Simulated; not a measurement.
# Zone-centre vibrations of NaCl

NaCl, cubic, space group Pm3̄m (No. 221), a = 3.370 Å. The modes were computed with LDA by linear response (a plane-wave cutoff of 1197 eV and 8 × 8 × 8 k-points). Each line is drawn with a width of 4 cm⁻¹, chosen for the plot; the lines are those of transverse modes, and the longitudinal ones of polar modes lie higher.

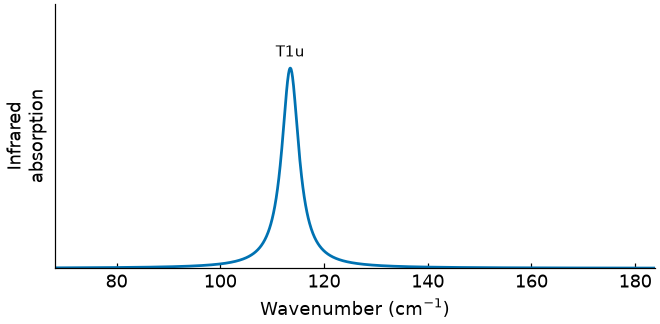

With two atoms in the primitive cell there are 3 optical modes. The two transverse ones lie at 113.5 cm⁻¹; the longitudinal one is lifted by its electric field. The crystal has a centre of inversion, so no mode shows in both spectra. The vibrations raise the dielectric constant from 2.90 (electrons alone) to 12.69. By the Lyddane–Sachs–Teller relation the longitudinal partner of the single infrared mode then lies at 238 cm⁻¹.

This is not the usual form of NaCl, which has the space group Fm3̄m.

Run time: 62 s on 2 threads of Intel Xeon Platinum 8375C at 2.90GHz (Ice Lake), shared host (DFPT phonons and Raman tensors, LDA, NaCl, 2 atoms, k-mesh 8×8×8, cutoff 1197.3 eV).
